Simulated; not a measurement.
# SrTiO3: energy landscapes, part 2 of 3

This session takes SrTiO3 and sets out to map the energy of atom 2 (Ti) over a plane and see what random moves of the atoms cost.

DFT PBE, scalar-relativistic, plane waves, PAW. The steps go on from the part before.

### Step 8. Changing settings: occupations.method tetrahedron, width left out

File input.yaml:

```yaml
crystal:
  lattice:
    - [3.9364035682, 0.0, 0.0]
    - [0.0, 3.9364035682, 0.0]
    - [0.0, 0.0, 3.9364035682]
  atoms:
    - { symbol: Sr, position: [0.0, 0.0, 0.0] }
    - { symbol: Ti, position: [0.5, 0.4491922013, 0.4745961007] }
    - { symbol: O, position: [0.0, 0.5, 0.5] }
    - { symbol: O, position: [0.5, 0.0, 0.5] }
    - { symbol: O, position: [0.5, 0.5, 0.0] }
basis:
  ecutwfc: 420
kpoints:
  mp_grid: { grid: [8, 8, 8] }
hamiltonian:
  xc: pbe
scf:
  occupations: { method: tetrahedron }
output:
  forces: true
  eigenvalues: true
  stress: true
```

The run is started by

```console
$ dft run input.yaml --threads 2 --pin off --max-ram 5120MiB --backend cpu --events-out ev --progress --plain --runs-dir out
```

The program printed (excerpt; [...] marks lines left out):

```text
Warning: output.forces, output.stress, relax.cell or npt_langevin: where a Kohn–Sham band that disperses or a degenerate level is filled in part under the method tetrahedron, the forces or the stress that this run publishes need not agree with its energy (scf.occupations.method in the [...]
Warning: RAYON_NUM_THREADS=2 ignored (pool sized by the plan → 2); use --threads N
[...]
Pseudopotentials: kind: paw
Pseudopotential: Sr, paw, valence charge 10, recommended cutoff 420 eV (normal), Sr.paw
Pseudopotential: Ti, paw, valence charge 12, recommended cutoff 420 eV (normal), Ti.paw
[...]
E sigma→0 (E₀):  -7754.379858 eV
Fermi energy:    9.736321 eV
[...]
--- Forces (eV/Å), atoms counted from 1 ---
  atom   1  Sr     0.00000000    -0.58556615    -0.30303518
  atom   2  Ti     0.00000000     1.66657233     0.41608838
  atom   3  O      0.00000000    -0.16304697    -0.03487959
  atom   4  O      0.00000000    -0.75104484    -0.02953031
  atom   5  O      0.00000000    -0.16684950    -0.04861492
[...]
--- Stress (GPa, compression-positive) ---
        0.648479       0.000000       0.000000
        0.000000       6.869100       0.595236
        0.000000       0.595236       2.088396
  P = ⅓ Tr σ = 3.2020 GPa (32.020 kbar)
--- Band table (eV; the first three rows and the last of 170) ---
[... band rows left out ...]
[...]
```

Run time: 6.2 s. Hardware: 2 threads of Intel Xeon 6975P-C (Granite Rapids), shared host; peak memory 0.57 GiB.

| run | ending | energy change | pressure (GPa) | gap (eV) | force (eV/Å) | cycles | time |
| --- | --- | --- | --- | --- | --- | --- | --- |
| step 7 | converged | 0 | 3.2 | 2.12 | 1.72 | 6 | 5.8 s |
| variant | converged | 0.0 meV/atom (σ→0) | 3.2 | 2.12 | 1.72 | 7 | 6.2 s |

The changed input (smearing) leaves the energy the same to the digits printed. Cost: 7 SCF cycles against 6.

### Step 9. At p = -0.100, q = 0.000

File input.yaml:

```yaml
crystal:
  lattice:
    - [3.9364035682, 0.0, 0.0]
    - [0.0, 3.9364035682, 0.0]
    - [0.0, 0.0, 3.9364035682]
  atoms:
    - { symbol: Sr, position: [0.0, 0.0, 0.0] }
    - { symbol: Ti, position: [0.5, 0.4745961007, 0.5] }
    - { symbol: O, position: [0.0, 0.5, 0.5] }
    - { symbol: O, position: [0.5, 0.0, 0.5] }
    - { symbol: O, position: [0.5, 0.5, 0.0] }
basis:
  ecutwfc: 420
kpoints:
  mp_grid: { grid: [8, 8, 8] }
hamiltonian:
  xc: pbe
scf:
  occupations: { method: gaussian, width: 0.05 }
output:
  forces: true
  stress: true
  eigenvalues: true
```

The run is started by

```console
$ dft run input.yaml --threads 2 --pin off --max-ram 5120MiB --backend cpu --events-out ev --progress --plain --runs-dir out
```

The program printed (excerpt; [...] marks lines left out):

```text
Warning: RAYON_NUM_THREADS=2 ignored (pool sized by the plan → 2); use --threads N
[...]
[... 5 set-up lines as earlier in the session ...]
[...]
Crystal: 5 atoms, lattice volume = 60.996 Å³
[...]
  atom   2  Ti    -0.00000000     0.27538198     0.00000000
  atom   3  O      0.00000000    -0.02854902     0.00000000
  atom   4  O     -0.00000000     0.06526633     0.00000000
  atom   5  O      0.00000000    -0.02854902     0.00000000
[...]
--- Stress (GPa, compression-positive) ---
        0.129951      -0.000000       0.000000
        0.000000       1.586468       0.000000
        0.000000       0.000000       0.129951
  P = ⅓ Tr σ = 0.6155 GPa (6.155 kbar)
--- Band table (eV; the first three rows and the last of 75) ---
[... band rows left out ...]
[...]
```

It took 2.6 s on 2 threads of Intel Xeon 6975P-C (Granite Rapids), shared host; peak memory 0.47 GiB.

### Step 10. Point p = -0.100, q = -0.100

Edit input.yaml of step 9 so:

```diff
@@ -7,3 +7,3 @@
     - { symbol: Sr, position: [0.0, 0.0, 0.0] }
-    - { symbol: Ti, position: [0.5, 0.4745961007, 0.5] }
+    - { symbol: Ti, position: [0.5, 0.4745961007, 0.4745961007] }
     - { symbol: O, position: [0.0, 0.5, 0.5] }
```

The run is started by

```console
$ dft run input.yaml --threads 2 --pin off --max-ram 5120MiB --backend cpu --events-out ev --progress --plain --runs-dir out
```

The program printed (excerpt; [...] marks lines left out):

```text
[...]
SCF converged after 6 iterations
Free energy (F): -7754.467902 eV
[...]
E sigma→0 (E₀):  -7754.467902 eV
Fermi energy:    10.687947 eV
[...]
--- Forces (eV/Å), atoms counted from 1 ---
  atom   1  Sr     0.00000000    -0.28843533    -0.28843533
  atom   2  Ti     0.00000000     0.32266149     0.32266149
  atom   3  O      0.00000000    -0.03087260    -0.03087260
  atom   4  O      0.00000000     0.03182320    -0.03513587
  atom   5  O      0.00000000    -0.03513587     0.03182320
[...]
--- Stress (GPa, compression-positive) ---
        0.249143       0.000000      -0.000000
        0.000000       1.702879       0.384130
       -0.000000       0.384130       1.702879
  P = ⅓ Tr σ = 1.2183 GPa (12.183 kbar)
--- Band table (eV; the first three rows and the last of 105) ---
[... band rows left out ...]
[...]
```

It took 3.9 s on 2 threads of Intel Xeon 6975P-C (Granite Rapids), shared host; peak memory 0.51 GiB.

### Step 11. Changed: mp_grid.shift [0.5, 0.5, 0.5]

Edit input.yaml of step 10 so:

```diff
@@ -14,3 +14,3 @@
 kpoints:
-  mp_grid: { grid: [8, 8, 8] }
+  mp_grid: { grid: [8, 8, 8], shift: [0.5, 0.5, 0.5] }
 hamiltonian:
@@ -21,3 +21,3 @@
   forces: true
+  eigenvalues: true
   stress: true
-  eigenvalues: true
```

The run is started by

```console
$ dft run input.yaml --threads 2 --pin off --max-ram 5120MiB --backend cpu --events-out ev --progress --plain --runs-dir out
```

The program printed (excerpt; [...] marks lines left out):

```text
Warning: RAYON_NUM_THREADS=2 ignored (pool sized by the plan → 2); use --threads N
[...]
[... 5 set-up lines as earlier in the session ...]
[...]
Crystal: 5 atoms, lattice volume = 60.996 Å³
[...]
  atom   2  Ti     0.00000000     0.32266543     0.32266543
  atom   3  O      0.00000000    -0.03082314    -0.03082314
  atom   4  O      0.00000000     0.03187070    -0.03523576
  atom   5  O      0.00000000    -0.03523576     0.03187070
[...]
--- Stress (GPa, compression-positive) ---
        0.250014       0.000000       0.000000
        0.000000       1.703275       0.384293
       -0.000000       0.384293       1.703275
  P = ⅓ Tr σ = 1.2189 GPa (12.189 kbar)
--- Band table (eV; the first three rows and the last of 80) ---
[... band rows left out ...]
[...]
```

It took 2.9 s on 2 threads of Intel Xeon 6975P-C (Granite Rapids), shared host; peak memory 0.48 GiB.

| run | ending | energy change | pressure (GPa) | gap (eV) | force (eV/Å) | cycles | time |
| --- | --- | --- | --- | --- | --- | --- | --- |
| step 10 | converged | 0 | 1.2 | 2.07 | 0.46 | 6 | 3.9 s |
| variant | converged | 0.0 meV/atom | 1.2 | 2.27 | 0.46 | 6 | 2.9 s |

Changing the k-point mesh moves the energy by 0.0 meV/atom, and the gap on the mesh goes from 2.07 to 2.27 eV. Sampling errors of the energy have no fixed sign. A gap read on a mesh depends on which points the mesh holds, and a coarse mesh shifts the density too.

### Step 12. Results of the scan

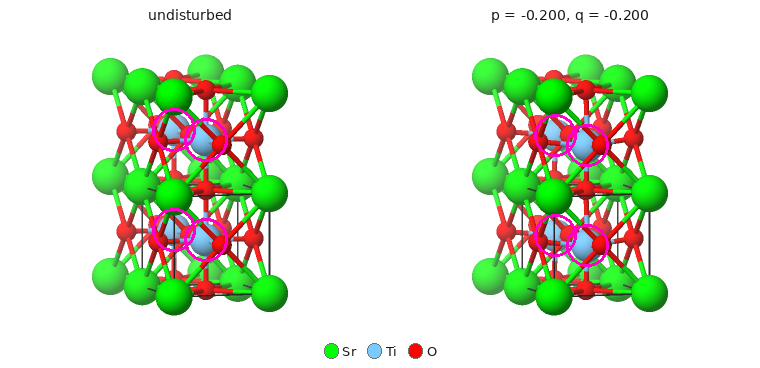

The undisturbed cell and the costliest point of the scan, at one scale, with neighbouring cells. Atom 2 and its images are ringed.

Energy above the undisturbed cell in eV/cell; points alike by symmetry are filled in, and a dash was not computed:

```csv
p \ q,-0.200,-0.100,0.000,0.100,0.200
-0.200,0.206,0.108,0.091,0.108,0.206
-0.100,0.108,0.020,0.008,0.020,0.108
0.000,0.091,0.008,0.000,0.008,0.091
0.100,0.108,0.020,0.008,0.020,0.108
0.200,0.206,0.108,0.091,0.108,0.206
```

Pressure in GPa:

```csv
p \ q,-0.200,-0.100,0.000,0.100,0.200
-0.200,5.1,3.2,2.6,3.2,5.1
-0.100,3.2,1.2,0.6,1.2,3.2
0.000,2.6,0.6,0.0,0.6,2.6
0.100,3.2,1.2,0.6,1.2,3.2
0.200,5.1,3.2,2.6,3.2,5.1
```

Gap on the mesh in eV:

| p \ q | -0.200 | -0.100 | 0.000 | 0.100 | 0.200 |
| --- | --- | --- | --- | --- | --- |
| -0.200 | 2.61 | 2.12 | 1.89 | 2.12 | 2.61 |
| -0.100 | 2.12 | 2.07 | 1.86 | 2.07 | 2.12 |
| 0.000 | 1.89 | 1.86 | 1.84 | 1.86 | 1.89 |
| 0.100 | 2.12 | 2.07 | 1.86 | 2.07 | 2.12 |
| 0.200 | 2.61 | 2.12 | 1.89 | 2.12 | 2.61 |

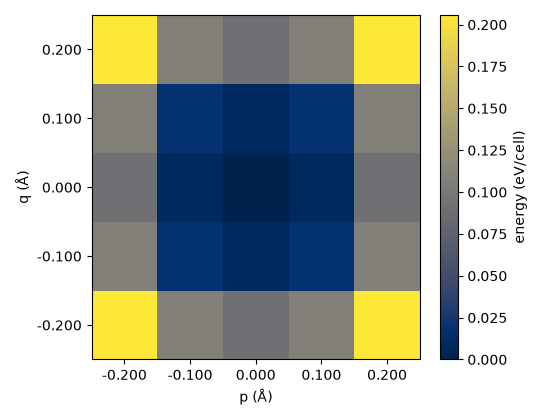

The energy map; blank cells were not computed.

### Step 13. Next: rattled cells

All atoms are moved at random with no net shift, in some cells together with a random strain.

### Step 14. Point rms move = 0.159 Å

File input.yaml:

```yaml
crystal:
  lattice:
    - [3.7242813679, 0.1116019889, 0.0075894103]
    - [0.1116019889, 3.6139945098, -0.1694353311]
    - [0.0075894103, -0.1694353311, 3.9916535656]
  atoms:
    - { symbol: Sr, position: [-0.0138735353, -0.0259713994, 0.0153196168] }
    - { symbol: Ti, position: [0.4990469947, 0.4959770653, 0.4903732519] }
    - { symbol: O, position: [0.0319089043, 0.5056769338, 0.4629088387] }
    - { symbol: O, position: [0.5243215878, -0.0080764618, 0.5335238307] }
    - { symbol: O, position: [0.4585960486, 0.532393862, -0.0021255382] }
basis:
  ecutwfc: 420
kpoints:
  mp_grid: { grid: [8, 8, 8] }
hamiltonian:
  xc: pbe
scf:
  occupations: { method: gaussian, width: 0.05 }
output:
  forces: true
  stress: true
  eigenvalues: true
```

The run is started by

```console
$ dft run input.yaml --threads 2 --pin off --max-ram 5120MiB --backend cpu --events-out ev --progress --plain --runs-dir out
```

The program printed (excerpt; [...] marks lines left out):

```text
Warning: RAYON_NUM_THREADS=2 ignored (pool sized by the plan → 2); use --threads N
[...]
[... 5 set-up lines as earlier in the session ...]
[...]
Crystal: 5 atoms, lattice volume = 53.569 Å³
[...]
  atom   2  Ti     0.85200996    -0.42002972     0.25979341
  atom   3  O     -3.03430216    -0.40104400     0.24557004
  atom   4  O      0.64498592     1.28361004     0.08239361
  atom   5  O      1.78199624    -1.06385671    -0.09149687
[...]
--- Stress (GPa, compression-positive) ---
       41.236347      -8.344623      -1.725331
       -8.344623      47.109808       9.922389
       -1.725333       9.922389      17.038550
  P = ⅓ Tr σ = 35.1282 GPa (351.282 kbar)
--- Band table (eV; the first three rows and the last of 260) ---
[... band rows left out ...]
[...]
```

Wall time 7.8 s (2 threads of Intel Xeon 6975P-C (Granite Rapids), shared host); peak memory 0.65 GiB.

### Step 15. The same system, input altered

Edit input.yaml of step 14 so:

```diff
@@ -17,7 +17,9 @@
   xc: pbe
+  hubbard: { sites: [{ species: Ti, l: d, u_eff: 40.0 }] }
 scf:
   occupations: { method: gaussian, width: 0.05 }
+  max_iter: 80
 output:
   forces: true
+  eigenvalues: true
   stress: true
-  eigenvalues: true
```

The run is started by

```console
$ dft run input.yaml --threads 2 --pin off --max-ram 5120MiB --backend cpu --events-out ev --progress --plain --runs-dir out
```

The program printed (excerpt; [...] marks lines left out):

```text
Warning: RAYON_NUM_THREADS=2 ignored (pool sized by the plan → 2); use --threads N
Sr: projections on atomic orbitals take those of the free atom [Ar 3d10] 4s2 4p6 5s2, of charge +0.00 (hamiltonian.pseudopotentials.projection_atoms); the dataset's partial waves leave at most 2.8e-6 of an orbital's norm unspanned inside its sphere
[...]
  atom   3  O     -7.62035986    -0.37414728    -0.20699659
  atom   4  O      0.62110991     1.98028902     0.41776010
  atom   5  O      1.28820436    -0.63522342    -0.49785951
[...]
--- Stress (GPa, compression-positive) ---
       92.982113      -7.963801      -0.945404
       -7.963799     100.783572       8.612995
       -0.945402       8.612994      54.632579
  P = ⅓ Tr σ = 82.7994 GPa (827.994 kbar)
--- Band table (eV; the first three rows and the last of 260) ---
[... band rows left out ...]
[...]
Occupation matrices written to <dir>
```

Wall time 20 s (2 threads of Intel Xeon 6975P-C (Granite Rapids), shared host); peak memory 0.86 GiB.

### Step 16. A look at that input

The program finished normally. It gives a pressure of 83 GPa and a largest force of 7.6 eV/Å, far from the sound run.

The suspect setting: hamiltonian.hubbard.sites is [{species: Ti, l: d, u_eff: 40.0}]. The Hubbard parameter is far from any physical value.

To undo it: delete hamiltonian.hubbard.sites.

| run | ending | energy change | pressure (GPa) | gap (eV) | force (eV/Å) | cycles | time |
| --- | --- | --- | --- | --- | --- | --- | --- |
| step 14 | converged | 0 | 35.1 | 2.06 | 3.07 | 6 | 7.8 s |
| altered | converged | +4.88 eV/atom (Hubbard term changed: no physical gain or loss) | 82.8 | 4.06 | 7.63 | 11 | 20 s |

Changing the Hubbard U moves the energy by +4.88 eV/atom, and the pressure goes from 35.1 to 82.8 GPa, the gap on the mesh goes from 2.06 to 4.06 eV and the largest force goes from 3.07 to 7.63 eV/Å. The U term adds an energy of its own, so the shift says nothing about which run is better. U shifts the shell's levels, filled ones down and empty ones up, which widens the gap here. Cost: 11 SCF cycles against 6, 20 s against 7.8 s.

### Step 17. At rms move = 0.429 Å

File input.yaml:

```yaml
crystal:
  lattice:
    - [3.8145252005, -0.1310051078, -0.1173083954]
    - [-0.1310051078, 4.0088677265, 0.4826884457]
    - [-0.1173083954, 0.4826884457, 4.1715309799]
  atoms:
    - { symbol: Sr, position: [-0.1610312635, -0.0044989427, 0.0203964548] }
    - { symbol: Ti, position: [0.4904157009, 0.5656400769, 0.4577508352] }
    - { symbol: O, position: [0.0569370825, 0.5089938852, 0.4837349871] }
    - { symbol: O, position: [0.5472116618, -0.1041926473, 0.5629812313] }
    - { symbol: O, position: [0.5664668182, 0.5340576279, -0.0248635084] }
basis:
  ecutwfc: 420
kpoints:
  mp_grid: { grid: [8, 8, 8] }
hamiltonian:
  xc: pbe
scf:
  occupations: { method: gaussian, width: 0.05 }
output:
  forces: true
  stress: true
  eigenvalues: true
```

The run is started by

```console
$ dft run input.yaml --threads 2 --pin off --max-ram 5120MiB --backend cpu --events-out ev --progress --plain --runs-dir out
```

The program printed (excerpt; [...] marks lines left out):

```text
Warning: RAYON_NUM_THREADS=2 ignored (pool sized by the plan → 2); use --threads N
[...]
[... 5 set-up lines as earlier in the session ...]
[...]
Crystal: 5 atoms, lattice volume = 62.790 Å³
[...]
  atom   2  Ti     1.72583666   -12.62996963    -2.09538266
  atom   3  O     -4.95035237    -1.56121789    -0.02941162
  atom   4  O      0.60716711    14.63213402    -0.46660233
  atom   5  O     -1.62980190    -4.44617093     3.32646767
[...]
--- Stress (GPa, compression-positive) ---
       39.047276      16.766160       3.249325
       16.766159      64.953954      -8.025224
        3.249327      -8.025228      27.967809
  P = ⅓ Tr σ = 43.9897 GPa (439.897 kbar)
--- Band table (eV; the first three rows and the last of 260) ---
[... band rows left out ...]
[...]
```

It took 10 s on 2 threads of Intel Xeon 6975P-C (Granite Rapids), shared host; peak memory 0.69 GiB.

(Continued in part 3 of 3.)
